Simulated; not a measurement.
# ZnS (F-43m): P_Zn, q = +1

One charge state (+1) of a substitutional impurity in ZnS (F-43m), run in a cell of 54 host atoms with 1 Zn taken out and 1 P put in.

Main program and level: unnamed code; plane-wave PAW DFT, r2SCAN; relaxation and single points of a defect supercell at fixed charge in a uniform background.

## 1. The structure

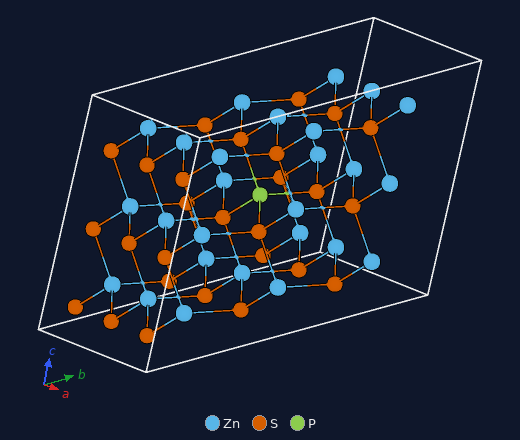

Start, viewed slightly off an axis; zinc blue, sulfur orange, phosphorus green.

The cell holds 54 atoms: 26 Zn, 27 S and 1 P. Cell: a = 11.435 Å, b = 11.435 Å, c = 11.435 Å, α = 60.0°, β = 60.0°, γ = 60.0°. It derives from ZnS (space group F-43m). Nearest the centre at fractional (0.667, 0.333, 0.667): P47 at 0.00 Å, S22 at 2.33 Å, S40 at 2.33 Å, S24 at 2.33 Å, S28 at 2.33 Å, Zn11 at 3.81 Å, Zn51 at 3.81 Å, Zn43 at 3.81 Å. The cell carries charge +1.

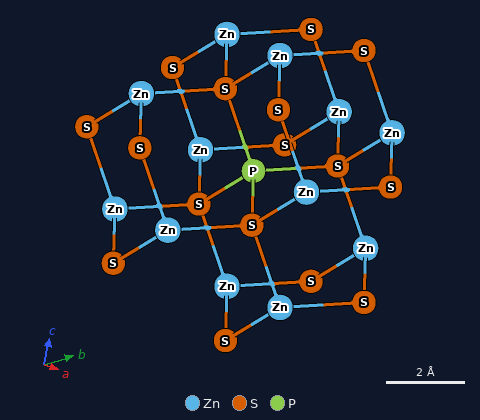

The atoms within 5 Å of the centre.

Coordinates:

```xyz
54
Lattice="0.0000 8.0855 8.0855 8.0855 0.0000 8.0855 8.0855 8.0855 0.0000" Properties=species:S:1:pos:R:3 pbc="T T T"
Zn    0.0000    0.0000    0.0000
S     4.0427    4.0427    4.0427
Zn    2.6952    2.6952    0.0000
S     6.7379    6.7379    4.0427
Zn    5.3903    5.3903    0.0000
S     9.4331    9.4331    4.0427
Zn    2.6952    0.0000    2.6952
S     6.7379    4.0427    6.7379
Zn    5.3903    2.6952    2.6952
S     9.4331    6.7379    6.7379
Zn    8.0855    5.3903    2.6952
S    12.1282    9.4331    6.7379
Zn    5.3903    0.0000    5.3903
S     9.4331    4.0427    9.4331
Zn    8.0855    2.6952    5.3903
S    12.1282    6.7379    9.4331
Zn   10.7806    5.3903    5.3903
S    14.8234    9.4331    9.4331
Zn    0.0000    2.6952    2.6952
S     4.0427    6.7379    6.7379
Zn    2.6952    5.3903    2.6952
S     6.7379    9.4331    6.7379
Zn    5.3903    8.0855    2.6952
S     9.4331   12.1282    6.7379
Zn    2.6952    2.6952    5.3903
S     6.7379    6.7379    9.4331
Zn    5.3903    5.3903    5.3903
S     9.4331    9.4331    9.4331
Zn    8.0855    8.0855    5.3903
S    12.1282   12.1282    9.4331
Zn    5.3903    2.6952    8.0855
S     9.4331    6.7379   12.1282
Zn    8.0855    5.3903    8.0855
S    12.1282    9.4331   12.1282
Zn   10.7806    8.0855    8.0855
S    14.8234   12.1282   12.1282
Zn    0.0000    5.3903    5.3903
S     4.0427    9.4331    9.4331
Zn    2.6952    8.0855    5.3903
S     6.7379   12.1282    9.4331
Zn    5.3903   10.7806    5.3903
S     9.4331   14.8234    9.4331
Zn    2.6952    5.3903    8.0855
S     6.7379    9.4331   12.1282
Zn    5.3903    8.0855    8.0855
S     9.4331   12.1282   12.1282
P     8.0855   10.7806    8.0855
S    12.1282   14.8234   12.1282
Zn    5.3903    5.3903   10.7806
S     9.4331    9.4331   14.8234
Zn    8.0855    8.0855   10.7806
S    12.1282   12.1282   14.8234
Zn   10.7806   10.7806   10.7806
S    14.8234   14.8234   14.8234
```

Screening for the image-charge correction: ε∞ = 6.09, ε0 = 9.21, computed on the host (DFPT, PBEsol, on the r2SCAN cell), and a cell off the functional's own equilibrium shifts the ionic part.

The cell's shortest repeat is 11.4 Å.

## 2. Relaxing the atoms, r2SCAN

Random displacements of about 0.05 Å break the site symmetry at the start, so that the relaxation can reach a distorted minimum if there is one. Forces are taken at one point at (¼, ¼, ¼). The cell holds 1 electron fewer than the neutral one, with a uniform background that keeps it neutral on the whole.

qp1.relax/input.yaml

```yaml
crystal:
  lattice:
    - [0.0, 2.69516123, 2.69516123]
    - [2.69516123, 0.0, 2.69516123]
    - [2.69516123, 2.69516123, 0.0]
  atoms:
    - { symbol: Zn, position: [0.0, 0.0, 0.0] }
    - { symbol: S, position: [0.75, 0.75, 0.75] }
  supercell: [3, 3, 3]
  defects: [{ substitution: { at: 46, symbol: P } }]
total_charge: 1
basis:
  ecutwfc: 500
  xc_grid: 2
hamiltonian:
  xc: r2scan
  pseudopotentials: { kind: paw, paw: { folder: soft_1 } }
kpoints:
  mp_grid: { grid: [1, 1, 1], shift: [0.25, 0.25, 0.25] }
scf:
  occupations: { method: fixed }
  max_iter: 80
output:
  forces: true
  charged_corrections: { epsilon: 6.09, static_epsilon: 9.21 }
relax:
  f_tol: 0.02
  max_steps: 80
  random_displacement: { amplitude: 0.05, seed: 3844 }
checkpoint:
  write: "../qp1.relax.run"
  compress: false
  write_wavefunctions: true
  write_every: 100000
```

Started as:

```bash
$ dft run input.yaml --threads 4 --pin off --max-ram 15073MiB --backend cpu --events-out ev --progress --plain --runs-dir out
```

Numbers of over 12 decimals in the logs are rounded to 6 here.

The log of the run:

```text
[... repeated set-up lines and file paths are left out, and long positions are rounded to six places ...]
Engine: dft, aarch64-unknown-linux-gnu
Pseudopotentials: kind: paw
Pseudopotential: Zn, paw, valence charge 12, recommended cutoff 500 eV (meta_gga), soft_1/Zn.paw
Pseudopotential: S, paw, valence charge 6, recommended cutoff 500 eV (meta_gga), soft_1/S.paw
Pseudopotential: P, paw, valence charge 5, recommended cutoff 500 eV (meta_gga), soft_1/P.paw
Functional definition: r2SCAN
  parameter k0 = 0.174
  parameter k1 = 0.065
  parameter a1 = 4.9479
  exchange = r2scan_x(k0 = k0, k1 = k1, a1 = a1)
  correlation = r2scan_c
Crystal: 54 atoms, lattice volume = 1057.178 Å³
Basis set: ecut = 500 eV, 26813 PW (Γ), exchange–correlation on 180×180×180 points (8 copies of the dense FFT grid, shifted against one another)
Bands: 293, of which v1, the nominal top of the filled ones, is band 239 counted from 1 (238 counted from 0)
Symmetry: 1 space group operations
k-points: 1
Non-local potential: Zn, projectors of the file, l = 0: 2, l = 1: 2, l = 2: 3, l = 3: 1
Non-local potential: S, projectors of the file, l = 0: 2, l = 1: 2, l = 2: 1
Non-local potential: P, projectors of the file, l = 0: 2, l = 1: 2, l = 2: 1
PAW form: soft (Blöchl's): semilocal exchange-correlation on the pseudo side does not see the compensation charge
PAW frozen core: Zn, regenerated for the run's functional (the file was generated under x = pbe(κ = 0.804, μ = 0.219515), c = pbe(β = 0.066725))
PAW frozen core: S, regenerated for the run's functional (the file was generated under x = pbe(κ = 0.804, μ = 0.219515), c = pbe(β = 0.066725))
PAW frozen core: P, regenerated for the run's functional (the file was generated under x = pbe(κ = 0.804, μ = 0.219515), c = pbe(β = 0.066725))
PAW one-centre angular grid: Zn, 590 points (default); XC on 160 Gauss nodes
PAW one-centre angular grid: S, 302 points (default); XC on 160 Gauss nodes
PAW one-centre angular grid: P, 302 points (default); XC on 160 Gauss nodes
Initial density: superposition of atomic densities (chi_scale 0.1, normalization cell, long waves kept (reshape's long-wave potential 0.18 eV rms))
Initial wavefunctions: pseudopotential atomic-orbital guess
Functional: x = r2scan, c = r2scan; τ floored in thin density (d = 2e-4 eV/Å³)
SCF iter   1: F=—  HF=-111741.816342 eV  |F-HF|=—  |Δ(HF+E_count)|=         —  Δρ=6.29e-2  dr2=3.00e1  dr2_τ=4.22e-1  ethr=3.10e-3  ⟨swp⟩=6.0  Hψ=1073  notcnv=0  defer=50
preconditioner: auto → Resta (q_TF=auto, 2.390 Å⁻¹)  ε∞=5.3  [insulator: Δε(μ)=1.431 eV  Ē_g=12.023 eV  n_scr=258 (ndim 8)  ℏωp=25.0 eV  f_vac=0.000  ε∞_Penn≈5.3]
SCF iter   2: F=—  HF=-111736.713360 eV  |F-HF|=—  |Δ(HF+E_count)|=    5.10e0  Δρ=1.89e-2  dr2=4.49e0  dr2_τ=6.42e-2  ethr=3.10e-3  ⟨swp⟩=3.0  Hψ=538  notcnv=0  defer=50
SCF iter   3: F=—  HF=-111736.437472 eV  |F-HF|=—  |Δ(HF+E_count)|=   2.76e-1  Δρ=1.39e-2  dr2=1.64e0  dr2_τ=1.80e-2  ethr=9.40e-4  ⟨swp⟩=3.0  Hψ=535  notcnv=0  defer=52
SCF iter   4: F=—  HF=-111736.309271 eV  |F-HF|=—  |Δ(HF+E_count)|=   1.28e-1  Δρ=4.78e-3  dr2=1.88e-1  dr2_τ=2.08e-3  ethr=3.43e-4  ⟨swp⟩=3.0  Hψ=458  notcnv=0  defer=52
SCF iter   5: F=—  HF=-111736.346101 eV  |F-HF|=—  |Δ(HF+E_count)|=   3.68e-2  Δρ=9.11e-4  dr2=9.36e-3  dr2_τ=4.15e-4  ethr=3.93e-5  ⟨swp⟩=3.0  Hψ=561  notcnv=0  defer=52
SCF iter   6: F=—  HF=-111736.348645 eV  |F-HF|=—  |Δ(HF+E_count)|=   2.54e-3  Δρ=6.15e-4  dr2=2.48e-3  dr2_τ=3.24e-5  ethr=1.96e-6  ⟨swp⟩=2.0  Hψ=484  notcnv=0  defer=52
SCF iter   7: F=—  HF=-111736.348672 eV  |F-HF|=—  |Δ(HF+E_count)|=   2.69e-5  Δρ=3.40e-4  dr2=8.45e-4  dr2_τ=1.06e-5  ethr=5.18e-7  ⟨swp⟩=2.0  Hψ=456  notcnv=0  defer=52
SCF iter   8: F=—  HF=-111736.348718 eV  |F-HF|=—  |Δ(HF+E_count)|=   4.63e-5  Δρ=7.03e-5  dr2=5.22e-5  dr2_τ=2.81e-6  ethr=1.77e-7  ⟨swp⟩=2.0  Hψ=454  notcnv=0  defer=52
SCF iter   9: F=-111736.348737 eV  HF=-111736.348737 eV  |F-HF|=2.27e-7  |Δ(HF+E_count)|=   1.81e-5  Δρ=3.23e-5  dr2=7.67e-6  dr2_τ=3.21e-7  ethr=2.09e-9  ⟨swp⟩=5.0  Hψ=1226  notcnv=0
SCF 1 converged in 9 iterations: F = -111736.348737 eV  dr2 = 7.67e-6
  greatest PAW one-centre occupation: 0.984 electrons in one spin orbital (limit 2), on the Zn atom at site 34 (counted from 0), in its partial waves of l = 2
relax step   1: F+E_penalty+E_count = -111736.34873675 eV  Δ(F+E_penalty+E_count) = +0.000e0 eV  max|allowed force component| = 7.931e-1 eV/Å  Δτ_max = 0.0000 Å  (9 SCF iters, dr2 threshold 1.00e-5 eV, accepted)
[... the SCF cycles and remarks between the steps are left out from here to the last step ...]
relax step   2: F+E_penalty+E_count = -111736.90942221 eV  Δ(F+E_penalty+E_count) = -5.607e-1 eV  max|allowed force component| = 3.816e-1 eV/Å  Δτ_max = 0.0661 Å  (6 SCF iters, dr2 threshold 3.93e-5 eV, accepted)
relax step   3: F+E_penalty+E_count = -111737.13713845 eV  Δ(F+E_penalty+E_count) = -2.277e-1 eV  max|allowed force component| = 2.544e-1 eV/Å  Δτ_max = 0.2000 Å  (7 SCF iters, dr2 threshold 9.10e-6 eV, accepted)
relax step   4: F+E_penalty+E_count = -111737.17747573 eV  Δ(F+E_penalty+E_count) = -4.034e-2 eV  max|allowed force component| = 1.342e-1 eV/Å  Δτ_max = 0.1095 Å  (6 SCF iters, dr2 threshold 1.50e-5 eV, accepted)
relax step   5: F+E_penalty+E_count = -111737.19900977 eV  Δ(F+E_penalty+E_count) = -2.153e-2 eV  max|allowed force component| = 6.705e-2 eV/Å  Δτ_max = 0.0506 Å  (6 SCF iters, dr2 threshold 5.00e-6 eV, accepted)
relax step   6: F+E_penalty+E_count = -111737.20184871 eV  Δ(F+E_penalty+E_count) = -2.839e-3 eV  max|allowed force component| = 3.151e-2 eV/Å  Δτ_max = 0.0163 Å  (6 SCF iters, dr2 threshold 1.12e-6 eV, accepted)
SCF iter   1: F=—  HF=-111737.199605 eV  |F-HF|=—  |Δ(HF+E_count)|=         —  Δρ=4.03e-4  dr2=1.03e-3  dr2_τ=2.90e-3  ethr=2.70e-6  ⟨swp⟩=6.0  Hψ=781  notcnv=0  defer=52
SCF iter   2: F=—  HF=-111737.201652 eV  |F-HF|=—  |Δ(HF+E_count)|=   2.05e-3  Δρ=2.26e-4  dr2=2.80e-4  dr2_τ=8.02e-6  ethr=2.16e-7  ⟨swp⟩=2.0  Hψ=560  notcnv=0  defer=52
SCF iter   3: F=—  HF=-111737.201710 eV  |F-HF|=—  |Δ(HF+E_count)|=   5.81e-5  Δρ=5.10e-5  dr2=1.87e-5  dr2_τ=1.28e-6  ethr=5.86e-8  ⟨swp⟩=2.0  Hψ=482  notcnv=0  defer=52
SCF iter   4: F=—  HF=-111737.202335 eV  |F-HF|=—  |Δ(HF+E_count)|=   6.25e-4  Δρ=2.73e-5  dr2=4.57e-6  dr2_τ=7.22e-8  ethr=3.92e-9  ⟨swp⟩=2.0  Hψ=482  notcnv=0  defer=50
SCF iter   5: F=—  HF=-111737.202334 eV  |F-HF|=—  |Δ(HF+E_count)|=   1.60e-6  Δρ=8.71e-6  dr2=7.38e-7  dr2_τ=1.63e-8  ethr=9.56e-10  ⟨swp⟩=2.0  Hψ=454  notcnv=0  defer=50
SCF iter   6: F=-111737.202334 eV  HF=-111737.202334 eV  |F-HF|=2.03e-8  |Δ(HF+E_count)|=   4.11e-7  Δρ=2.19e-6  dr2=6.28e-8  dr2_τ=2.51e-9  ethr=2.09e-11  ⟨swp⟩=4.0  Hψ=1258  notcnv=0
SCF 7 converged in 6 iterations: F = -111737.202334 eV  dr2 = 6.28e-8
relax step   7: F+E_penalty+E_count = -111737.20233409 eV  Δ(F+E_penalty+E_count) = -4.854e-4 eV  max|allowed force component| = 1.826e-2 eV/Å  Δτ_max = 0.0148 Å  (6 SCF iters, accepted)
NSCF: frozen V_eff on 1 k-points
the band table was solved once a step of the walk had ended and its energy, with any forces and stress, was formed, with the checks that follow a solve (1327 applications of the Hamiltonian). They found nothing against the state; [...]
iter 1 solved again at ethr=1.31e-11 eV; its pass at ethr=3.10e-3 eV (dr2=6.28e-8 eV) is discarded
SCF iter   1: F=—  HF=-111737.202334 eV  |F-HF|=—  |Δ(HF+E_count)|=         —  Δρ=2.19e-6  dr2=6.27e-8  dr2_τ=2.51e-9  ethr=1.31e-11  ⟨swp⟩=1.0  Hψ=813  notcnv=0
SCF iter   2: F=-111737.202334 eV  HF=-111737.202334 eV  |F-HF|=1.15e-8  |Δ(HF+E_count)|=   1.76e-8  Δρ=1.40e-6  dr2=2.91e-8  dr2_τ=3.50e-10  ethr=1.31e-11  ⟨swp⟩=4.0  Hψ=776  notcnv=0
SCF 8 converged in 2 iterations: F = -111737.202334 eV  dr2 = 2.91e-8
NSCF: frozen V_eff on 1 k-points
the band table was solved once a step of the walk had ended and its energy, with any forces and stress, was formed, with the checks that follow a solve (904 applications of the Hamiltonian). They found nothing against the state; [...]
SCF converged after 2 iterations
Free energy (F): -111737.202334 eV
Harris-Foulkes:  -111737.202334 eV  (|F-HF|=1.15e-8)
Internal energy: -111737.202334 eV  (E = F + TS)
E sigma→0 (E₀):  -111737.202334 eV
Fermi energy:    5.953066 eV
--- Per-component energies (eV) ---
  E_band       = -36.459049
  E_kinetic    = 6714.471405
  E_local      = -59732.029398  (includes V_loc(G=0)·N_el)
  E_nonlocal   = 22444.430774
  E_hartree    = 22884.711221
  E_xc         = -4144.687574
  E_vxc        = -3793.147234  (∫ρ·V_xc dr)
  E_paw        = -67049.605946  (= ΣΔE_a)
  E_vpaw       = -11623.586392  (= ΣTr[D̂ρ^β])
  E_aug_tail   = 0.001838  (compensation charges beyond the density's cutoff)
  E_vtau       = 183.979315  (kinetic-family band-sum trace: ∫τ·v_τ [+ j·A + Jᵃ·Aᵃ] dr)
  E_ewald      = -32846.692071
  E_core_change = -7.802582  (= ΣΔE_core)
  E_smearing   = -0.000000  (= −TS)
  E_closure    = -0.000000  (closes the sum)
  E_deformation_potential = 11.923416  (in the stress; not in F)
  Σ components = -111737.202334   (vs F -111737.202334, Δ=0.00e0)
--- Forces (eV/Å), atoms counted from 1 ---
  atom   1  Zn    -0.00107539     0.00016303    -0.00069866
  atom   2  S      0.00123075    -0.00136284    -0.00121832
  [... 8 atoms left out ...]
  atom  11  Zn     0.00344492    -0.00158362    -0.00283697
  [... 10 atoms left out ...]
  atom  22  S      0.01828713     0.01367365     0.01489514
  [... 1 atom left out ...]
  atom  24  S      0.00382005     0.00253169    -0.01155613
  atom  25  Zn     0.00137149     0.00071930    -0.00056738
  [... 2 atoms left out ...]
  atom  28  S      0.00051754    -0.00941888     0.00075705
  [... 6 atoms left out ...]
  atom  35  Zn     0.00039714    -0.00357934     0.00125670
  [... 4 atoms left out ...]
  atom  40  S     -0.00549701     0.00052688     0.00150781
  [... 2 atoms left out ...]
  atom  43  Zn    -0.00428744    -0.00279382     0.00490889
  [... 3 atoms left out ...]
  atom  47  P     -0.01240540    -0.00665399    -0.00573456
  [... 5 atoms left out ...]
  atom  53  Zn    -0.00373406     0.00489471    -0.00339124
  [... 1 atom left out ...]
  max |Σ_I F_I| component: 3.32e-4 eV/Å
--- Charged-cell corrections in eV (Makov–Payne, q = +1.000 e, ε = 9.210) ---
  F (periodic)     = -111737.202334  (uncorrected; the corrections below are reported, never added to it)
  E_corr1          = +0.221642  (monopole, q²α_M/2εL)
  F Makov-Payne    = -111736.980692  (F + E_corr1; no measured alignment; for a localised charge, not one spread in a band: unchecked)
  no potential alignment in this run, which stands beside a crystal: run the host's input off dft write-host-input, and read the two finished runs by dft place-levels (neither reads a slab, a wire or a sheet, whose cell leaves a vacuum)
--- Band table (eV) ---
  k-point 0: bands = ["-8.8576", "-7.9370", "-7.6641", "-7.5527", [... 285 left out ...] "12.7704", "12.7714", "12.7955", "12.9323"]
--- Relaxed structure (7 steps of the walk, 7 accepted, 0 SCFs on fresh bases) ---
  F+E_penalty+E_count = -111737.20233409 eV   max|allowed force component| = 1.826e-2 eV/Å
  atoms:
    - { symbol: Zn, position: [-0.000700, -0.002056, -0.000514] }
    - { symbol: S, position: [0.252860, 0.249453, 0.251756] }
    [... 8 atoms left out ...]
    - { symbol: Zn, position: [0.004379, 0.331247, 0.664529] }
    [... 10 atoms left out ...]
    - { symbol: S, position: [0.594719, 0.261859, 0.595143] }
    [... 1 atom left out ...]
    - { symbol: S, position: [0.574589, 0.242205, 0.929585] }
    - { symbol: Zn, position: [0.323835, 0.334549, 0.004507] }
    [... 2 atoms left out ...]
    - { symbol: S, position: [0.573049, 0.598943, 0.574952] }
    [... 6 atoms left out ...]
    - { symbol: Zn, position: [0.323320, 0.671967, 0.667663] }
    [... 4 atoms left out ...]
    - { symbol: S, position: [0.933145, 0.239858, 0.574185] }
    [... 2 atoms left out ...]
    - { symbol: Zn, position: [0.664896, 0.332114, 0.003642] }
    [... 3 atoms left out ...]
    - { symbol: P, position: [0.673666, 0.340749, 0.673639] }
    [... 5 atoms left out ...]
    - { symbol: Zn, position: [0.664416, 0.671170, 0.664791] }
    [... 1 atom left out ...]
```

Wall time 3.7 min (4 threads of Arm Neoverse V1, shared host); peak memory 2.8 GiB; 14 min of CPU time.

The steps of the relaxation:

| step | energy less that of the first step (eV) | largest force component (eV/Å) |
| --- | --- | --- |
| 1 | 0.0000 | 0.7931 |
| 2 | -0.5607 | 0.3816 |
| 3 | -0.7884 | 0.2544 |
| 4 | -0.8287 | 0.1342 |
| 5 | -0.8503 | 0.0670 |
| 6 | -0.8531 | 0.0315 |
| 7 | -0.8536 | 0.0183 |

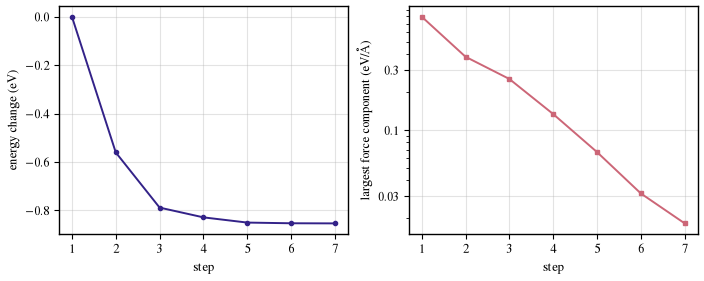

Energy and largest force along the relaxation.

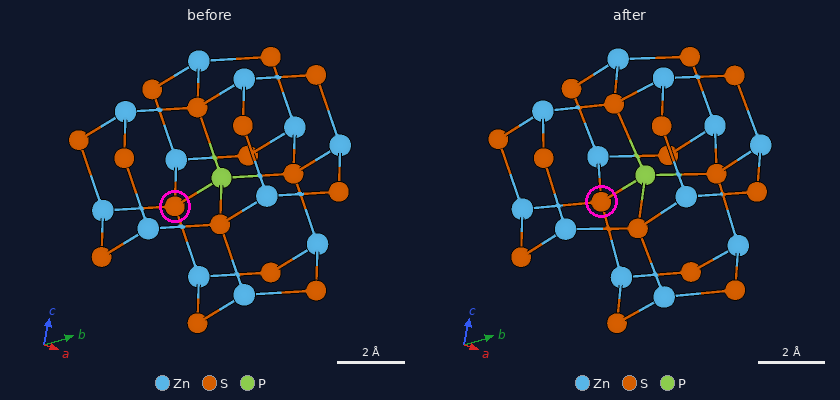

Before and after: the atoms that start within 5 Å of the centre. S22, which moves most, is ringed if it is among them.

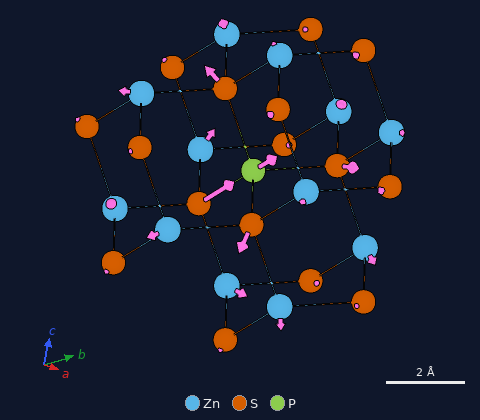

Displacements in the relaxation from the typed sites near the centre, exaggerated, the mean shift taken out; the longest in the cell stands for 0.33 Å.

The atoms that moved most (Å, from the sites as typed, ahead of the random displacement, the mean shift of all atoms taken out):

| atom | dx | dy | dz | length |
| --- | --- | --- | --- | --- |
| S22 | 0.189 | 0.188 | 0.187 | 0.326 |
| P47 | 0.114 | 0.114 | 0.115 | 0.198 |
| S40 | -0.158 | 0.060 | 0.050 | 0.176 |
| S28 | 0.056 | -0.150 | 0.042 | 0.166 |
| S24 | 0.039 | 0.035 | -0.135 | 0.145 |
| Zn45 | 0.004 | 0.004 | 0.101 | 0.101 |
| Zn41 | 0.005 | 0.099 | 0.005 | 0.099 |
| Zn29 | 0.099 | 0.004 | 0.005 | 0.099 |

The largest force component ends at 0.0183 eV/Å, within the tolerance of 0.02 eV/Å. The energy fell by 0.85 eV, counted from the randomly displaced start.

Neighbours of P47 at the end:

| atom | distance (Å) |
| --- | --- |
| S22 | 2.206 |
| S24 | 2.404 |
| S28 | 2.426 |
| S40 | 2.438 |
| Zn43 | 3.677 |
| Zn53 | 3.678 |
| Zn11 | 3.678 |
| Zn51 | 3.895 |
| Zn37 | 3.896 |
| Zn25 | 3.899 |
| Zn9 | 3.899 |
| Zn35 | 3.904 |
| Zn5 | 3.906 |

[end of part 1 of 2]

[Logs are printed without paths, hosts, clocks, repeated set-up lines and the standing remarks that a program may print on its own settings, such as how far it seeks lower states.]

[Hosts, paths, dates, database ids (printed as entryN), source tags and the programs' standing remarks are cut or masked in the printed files.]

[A defect's name tells the site on which it was built; relaxed atoms can leave that site.]

[For some hosts the program warned that the k-mesh of the response run may be too coarse for force constants and the static dielectric constant; such warnings are not shown here.]
